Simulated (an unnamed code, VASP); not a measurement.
## Li2CoCl4: VASP beside the unnamed code

Wanted: the spread between two codes on one cell, functional and k mesh.

Program: the unnamed code. Level of theory: plane waves, with VASP 6.6.1 beside it; relaxation of cell and atoms at PBEsol and relaxation of cell and atoms at BLYP with D3(BJ). Results are calculated unless marked as measured.

### 1. The starting structure

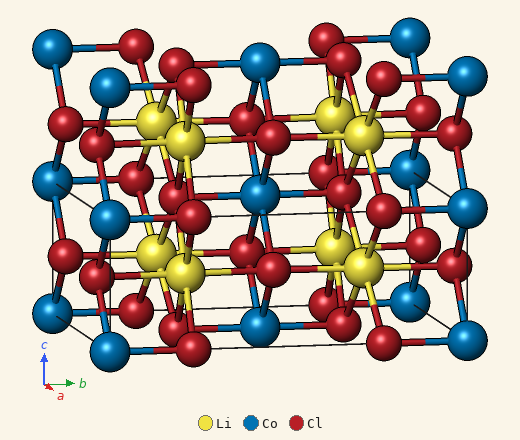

The starting structure, seen slightly off an axis (lithium yellow, cobalt blue, chlorine red). 1×1×2 cells are drawn. This picture shows the conventional cell, with its axes. Some periodic images of atoms are drawn too.

### 2. VASP: relaxation of cell and atoms, PBEsol

The relaxed volume is the usual yardstick between codes: its relative difference is about their pressure difference at one cell divided by the bulk modulus.

Lines of VASP's logs that name or quote its potential files are left out.

INCAR reads:

```
SYSTEM = Li2CoCl4
PREC = Accurate
ENCUT = 700
EDIFF = 1E-06
NELM = 100
ISMEAR = -1
SIGMA = 0.05
LREAL = .FALSE.
ALGO = Normal
GGA = PS
NBANDS = 34
ISPIN = 2
MAGMOM = 0 0 2 0 0 0 0
LASPH = .TRUE.
LMAXMIX = 4
LORBIT = 11
LWAVE = .FALSE.
LCHARG = .FALSE.
KPAR = 8
IBRION = 2
NSW = 60
ISIF = 3
EDIFFG = -0.01
```

POSCAR reads:

```
Li2CoCl4
1.0
    3.6192217400     -4.9155678900      0.0000000000
    3.6192217400      4.9155678900      0.0000000000
    0.0000000000      0.0000000000      3.5894800800
Li Co Cl
2 1 4
Direct
    0.5000000000      0.0000000000      0.5000000000
    0.0000000000      0.5000000000      0.5000000000
    0.0000000000      0.0000000000      0.0000000000
    0.7713001700      0.7713001700      0.5000000000
    0.7664696000      0.2335304000      0.0000000000
    0.2286998300      0.2286998300      0.5000000000
    0.2335304000      0.7664696000      0.0000000000
```

KPOINTS reads:

```
Automatic mesh
0
Gamma
4 4 6
0 0 0
```

PAW data sets: Li_sv, Co and Cl (PBE family, release 64).

Command:

```sh
$ mpirun -np 8 vasp_std
```

Numbers of over 12 decimals in the logs are rounded to 6 here.

Output:

```text
[banner, memory and clock lines left out]
running    8 mpi-ranks, on    1 nodes
 distrk:  each k-point on    1 cores,    8 groups
 distr:  one band on    1 cores,    1 groups

 POSCAR found type information on POSCAR LiCoCl
 POSCAR found :  3 types and       7 ions
|                                                                             |
|           W    W    AA    RRRRR   N    N  II  N    N   GGGG   !!!           |
|           W    W   A  A   R    R  NN   N  II  NN   N  G    G  !!!           |
|           W    W  A    A  R    R  N N  N  II  N N  N  G       !!!           |
|           W WW W  AAAAAA  RRRRR   N  N N  II  N  N N  G  GGG   !            |
|           WW  WW  A    A  R   R   N   NN  II  N   NN  G    G                |
|           W    W  A    A  R    R  N    N  II  N    N   GGGG   !!!           |
|                                                                             |
|     For optimal performance we recommend to set                             |
|       NCORE = 2 up to number-of-cores-per-socket                            |
|     NCORE specifies how many cores store one orbital (NPAR=cpu/NCORE).      |
|     This setting can greatly improve the performance of VASP for DFT.       |
|     The default, NCORE=1 might be grossly inefficient on modern             |
|     multi-core architectures or massively parallel machines. Do your        |
|     Unfortunately you need to use the default for GW and RPA                |
|     calculations (for HF NCORE is supported but not extensively tested      |
|     yet).                                                                   |
|                                                                             |

|                                                                             |
|               ----> ADVICE to this user running VASP <----                  |
|                                                                             |
|     You enforced a specific xc type in the INCAR file but a different       |
|     [... a line on the potential file left out ...]
|     I HOPE YOU KNOW WHAT YOU ARE DOING!                                     |
|                                                                             |

 LDA part: xc-table for (Slater+PW92), standard interpolation
 POSCAR, INCAR and KPOINTS ok, starting setup
 FFT: planning ... GRIDC
 FFT: planning ... GRID_SOFT
 FFT: planning ... GRID
 WAVECAR not read
 entering main loop
       N       E                     dE             d eps       ncg     rms          rms(c)
DAV:   1     0.410640886771E+03    0.41064E+03   -0.21056E+04  3808   0.151E+03
DAV:   2     0.254557573859E+02   -0.38519E+03   -0.35657E+03  4136   0.346E+02
DAV:   3    -0.244442772566E+02   -0.49900E+02   -0.49036E+02  4670   0.126E+02
DAV:   4    -0.298968442261E+02   -0.54526E+01   -0.54168E+01  6968   0.299E+01
DAV:   5    -0.300988097373E+02   -0.20197E+00   -0.20173E+00  5424   0.565E+00    0.156E+01
DAV:   6    -0.298463666368E+02    0.25244E+00   -0.23253E+01  4930   0.467E+01    0.214E+01
DAV:   7    -0.284331633742E+02    0.14132E+01   -0.65659E+00  4986   0.542E+01    0.833E+00
DAV:   8    -0.284824438438E+02   -0.49280E-01   -0.97371E-01  5376   0.642E+00    0.365E+00
DAV:   9    -0.284916675578E+02   -0.92237E-02   -0.45996E-01  5612   0.715E+00    0.249E+00
DAV:  10    -0.284710541535E+02    0.20613E-01   -0.10620E-01  5688   0.218E+00    0.162E+00
DAV:  11    -0.284468732470E+02    0.24181E-01   -0.10483E-01  5604   0.191E+00    0.798E-01
DAV:  12    -0.284492171386E+02   -0.23439E-02   -0.19941E-02  5456   0.125E+00    0.637E-01
DAV:  13    -0.284478773550E+02    0.13398E-02   -0.30393E-02  5532   0.970E-01    0.437E-01
DAV:  14    -0.284473274784E+02    0.54988E-03   -0.34649E-03  5974   0.389E-01    0.378E-01
DAV:  15    -0.284455929664E+02    0.17345E-02   -0.45141E-03  5604   0.604E-01    0.258E-01
DAV:  16    -0.284469061426E+02   -0.13132E-02   -0.38158E-03  5484   0.327E-01    0.305E-01
DAV:  17    -0.284466593133E+02    0.24683E-03   -0.33879E-03  5218   0.405E-01    0.109E-01
DAV:  18    -0.284467117816E+02   -0.52468E-04   -0.74377E-04  5750   0.156E-01    0.620E-02
DAV:  19    -0.284467351089E+02   -0.23327E-04   -0.24532E-04  5480   0.118E-01    0.365E-02
DAV:  20    -0.284467441499E+02   -0.90410E-05   -0.29696E-04  5188   0.113E-01    0.109E-02
DAV:  21    -0.284467468991E+02   -0.27492E-05   -0.17514E-05  4798   0.259E-02    0.675E-03
DAV:  22    -0.284467470396E+02   -0.14044E-06   -0.98772E-07  3264   0.668E-03
   1 F= -.28446747E+02 E0= -.28419483E+02  d E =-.284467E+02  mag=     2.9991
[...]
3 F= -.28493746E+02 E0= -.28467346E+02  d E =-.469994E-01  mag=     3.0000
[...]
4 F= -.28506421E+02 E0= -.28479960E+02  d E =-.126747E-01  mag=     2.9999
[...]
5 F= -.28507233E+02 E0= -.28481014E+02  d E =-.134863E-01  mag=     2.9999
[...]
6 F= -.28508820E+02 E0= -.28482829E+02  d E =-.158758E-02  mag=     2.9999
[...]
7 F= -.28509900E+02 E0= -.28484932E+02  d E =-.266723E-02  mag=     2.9999
[...]
8 F= -.28510170E+02 E0= -.28484852E+02  d E =-.293775E-02  mag=     2.9999
 curvature:  -1.96 expect dE=-0.264E-03 dE for cont linesearch -0.868E-07
 trial: gam= 0.07840 g(F)=  0.433E-04 g(S)=  0.918E-04 ort = 0.841E-05 (trialstep = 0.175E+01)
 search vector abs. value=  0.146E-03
 bond charge predicted
       N       E                     dE             d eps       ncg     rms          rms(c)
DAV:   1    -0.285109199608E+02   -0.74951E-03   -0.36586E-02  4098   0.114E+00    0.220E-01
DAV:   2    -0.285104640000E+02    0.45596E-03   -0.35493E-03  5952   0.624E-01    0.164E-01
DAV:   3    -0.285102133238E+02    0.25068E-03   -0.43850E-04  5498   0.335E-01    0.114E-01
DAV:   4    -0.285100751314E+02    0.13819E-03   -0.32494E-04  5544   0.139E-01    0.676E-02
DAV:   5    -0.285103603955E+02   -0.28526E-03   -0.19851E-04  5340   0.860E-02    0.149E-01
DAV:   6    -0.285103699634E+02   -0.95679E-05   -0.14360E-05  5348   0.410E-02    0.141E-01
DAV:   7    -0.285103064420E+02    0.63521E-04   -0.10541E-04  5302   0.107E-01    0.837E-02
DAV:   8    -0.285102626882E+02    0.43754E-04   -0.11793E-04  5778   0.995E-02    0.186E-02
DAV:   9    -0.285102605856E+02    0.21026E-05   -0.18060E-05  5708   0.313E-02    0.109E-02
DAV:  10    -0.285102599775E+02    0.60803E-06   -0.10892E-06  2692   0.840E-03
   9 F= -.28510260E+02 E0= -.28485158E+02  d E =-.895285E-04  mag=     2.9999
 trial-energy change:   -0.000090  1 .order   -0.000100   -0.000237    0.000036
 step:   1.4577(harm=  1.5154)  dis= 0.00169  next Energy=   -28.510263 (dE=-0.926E-04)
 reached required accuracy - stopping structural energy minimisation
```

Parts of OUTCAR (step 2):

```text
ion  position               nearest neighbor table
   1  0.500  0.000  0.500-   4 2.46   6 2.46   5 2.55   7 2.55   5 2.55   7 2.55
   2  0.000  0.500  0.500-   4 2.46   6 2.46   5 2.55   7 2.55   5 2.55   7 2.55
   3  0.000  0.000  0.000-   5 2.30   7 2.30   6 2.44   4 2.44   4 2.44   6 2.44
   4  0.771  0.771  0.500-   3 2.44   3 2.44   1 2.46   2 2.46
   5  0.766  0.234  0.000-   3 2.30   2 2.55   1 2.55   1 2.55   2 2.55
   6  0.229  0.229  0.500-   3 2.44   3 2.44   1 2.46   2 2.46
   7  0.234  0.766  0.000-   3 2.30   2 2.55   1 2.55   1 2.55   2 2.55

  LATTYP: Found a base centered orthorhombic cell.
 ALAT       =     7.2384434800
 B/A-ratio  =     1.3581836768
 C/A-ratio  =     0.4958911526

 Subroutine GETGRP returns: Found  8 space group operations
 (whereof  8 operations were pure point group operations)

The static configuration has the point symmetry D_2h.

 Found     28 irreducible k-points:

   k-points           NKPTS =     28   k-points in BZ     NKDIM =     28   number of bands    NBANDS=     34

   dimension x,y,z NGX =    54 NGY =   54 NGZ =   32
   dimension x,y,z NGXF=   108 NGYF=  108 NGZF=   64

   ENCUT  =  700.0 eV  51.45 Ry    7.17 a.u.  13.17 13.17  7.74*2*pi/ulx,y,z

   NELECT =      43.0000    total number of electrons

 k-points in reciprocal lattice and weights: Automatic mesh
   0.00000000  0.00000000  0.00000000       0.010
   0.25000000  0.00000000  0.00000000       0.042
   0.50000000  0.00000000  0.00000000       0.021
   0.25000000  0.25000000  0.00000000       0.021
   0.50000000  0.25000000  0.00000000       0.042
  -0.25000000  0.25000000  0.00000000       0.021
   0.50000000  0.50000000  0.00000000       0.010
   0.00000000  0.00000000  0.16666667       0.021
   0.25000000  0.00000000  0.16666667       0.083
[...]
-0.25000000  0.25000000  0.50000000       0.021
   0.50000000  0.50000000  0.50000000       0.010

 average (electrostatic) potential at core
       1 -60.9932       2 -60.9932       3 -85.5128       4 -92.6103       5 -92.4401
       6 -92.6103       7 -92.4401

 E-fermi :   2.9061

 spin component 1
 k-point     1 :       0.0000    0.0000    0.0000
  band No.  band energies     occupation
    ...
     19       1.0138      1.00000
     20       1.0207      1.00000
     21       1.5044      1.00000
     22       2.4687      0.99984
     23       2.5176      0.99958
     24       6.9893      0.00000
     25       8.1406      0.00000
     26       8.1455      0.00000
     27       8.4282      0.00000
     28       9.7580      0.00000
    ...

 k-point     2 :       0.2500    0.0000    0.0000
  band No.  band energies     occupation
    ...
     19       0.9831      1.00000
     20       0.9848      1.00000
     21       1.4706      1.00000
     22       2.3980      0.99996
     23       2.4558      0.99988
     24       7.5653      0.00000
     25       8.2874      0.00000
     26       8.7040      0.00000
     27       8.7810      0.00000
     28      10.1340      0.00000
    ...

 k-point     3 :       0.5000    0.0000    0.0000
  band No.  band energies     occupation
    ...
     19       0.9019      1.00000
     20       0.9626      1.00000
     21       1.4281      1.00000
     22       2.3151      0.99999
     23       2.4463      0.99990
     24       8.3570      0.00000
     25       8.4244      0.00000
     26       8.8332      0.00000
     27       9.4937      0.00000
     28      10.5746      0.00000
    ...

 k-point     4 :       0.2500    0.2500    0.0000
  band No.  band energies     occupation
    ...
     19       0.9559      1.00000
     20       1.0320      1.00000
     21       1.4369      1.00000
     22       2.2547      1.00000
     23       2.4429      0.99991
     24       8.2498      0.00000
     25       8.9081      0.00000
     26       8.9575      0.00000
     27       9.0532      0.00000
     28      10.4339      0.00000
    ...

 k-point     5 :       0.5000    0.2500    0.0000
  band No.  band energies     occupation
    ...
     19       0.9385      1.00000
     20       1.0306      1.00000
     21       1.4117      1.00000
     22       2.0492      1.00000
     23       2.4489      0.99989
     24       8.4868      0.00000
     25       9.0163      0.00000
     26       9.1091      0.00000
     27       9.6968      0.00000
     28      10.4087      0.00000
    ...

 k-point     6 :      -0.2500    0.2500    0.0000
  band No.  band energies     occupation
    ...
     19       0.9552      1.00000
     20       1.0355      1.00000
     21       1.4549      1.00000
     22       2.1524      1.00000
     23       2.4599      0.99987
     24       7.7776      0.00000
     25       8.5969      0.00000
     26       8.9011      0.00000
     27       8.9525      0.00000
     28       9.9563      0.00000
    ...

  Total       -0.0683546      0.0102428     -0.0476738      0.0000000      0.0000000      0.0000000
  in kB       -0.8648430      0.1295955     -0.6031841      0.0000000      0.0000000      0.0000000
  external PRESSURE =      -0.4461439 kB  Pullay stress =       0.0000000 kB

  energy-cutoff  :      700.00
  volume of cell :      126.63
      direct lattice vectors                 reciprocal lattice vectors
     3.594269063 -5.062845109  0.000000000     0.139110342 -0.098758700  0.000000000
     3.594269063  5.062845109  0.000000000     0.139110342  0.098758700  0.000000000
     0.000000000  0.000000000  3.479409844     0.000000000  0.000000000  0.287405061

 POSITION                                       TOTAL-FORCE (eV/Angst)
 -----------------------------------------------------------------------------------
      1.79713     -2.53142      1.73970         0.000000      0.000000      0.000000
      1.79713      2.53142      1.73970         0.000000      0.000000      0.000000
      0.00000      0.00000      0.00000         0.000000      0.000000      0.000000
      5.53901      0.00000      1.73970         0.003513      0.000000     -0.000000
      3.59427     -2.64773      0.00000         0.000000     -0.007949      0.000000
      1.64953      0.00000      1.73970        -0.003513      0.000000      0.000000
      3.59427      2.64773      3.47941         0.000000      0.007949      0.000000
 -----------------------------------------------------------------------------------
    total drift:                                0.000000      0.000000     -0.000000

  FREE ENERGIE OF THE ION-ELECTRON SYSTEM (eV)
  ---------------------------------------------------
  free  energy   TOTEN  =       -28.5102599775 eV

  energy  without entropy=      -28.4600550925  energy(sigma->0) =      -28.48515754

 reached required accuracy - stopping structural energy minimisation

 total charge
# of ion       s       p       d       tot
------------------------------------------
    1        2.009   0.041   0.000   2.050
    2        2.009   0.041   0.000   2.050
    3        0.309   0.357   7.132   7.798
    4        1.588   3.511   0.000   5.099
    5        1.583   3.545   0.000   5.128
    6        1.588   3.511   0.000   5.099
    7        1.583   3.545   0.000   5.128
--------------------------------------------------
tot         10.670  14.550   7.132  32.352

 magnetization (x)
# of ion       s       p       d       tot
------------------------------------------
    1        0.000   0.000   0.000   0.000
    2        0.000   0.000   0.000   0.000
    3        0.009   0.008   2.453   2.470
    4        0.007   0.123   0.000   0.130
    5        0.004   0.057   0.000   0.061
    6        0.007   0.123   0.000   0.130
    7        0.004   0.057   0.000   0.061
--------------------------------------------------
tot          0.031   0.368   2.453   2.852

[... 6 further parts left out ...]
```

(Continued in part 2 of 3.)

[Lines on the potential files, build, host, timing and source positions are cut from VASP's logs without a mark.]

[Logs are printed without paths, hosts, clocks, repeated set-up lines and the standing remarks that a program may print on its own settings, such as how far it seeks lower states.]

[Hosts, paths, dates, database ids (printed as entryN), source tags and the programs' standing remarks are cut or masked in the printed files.]
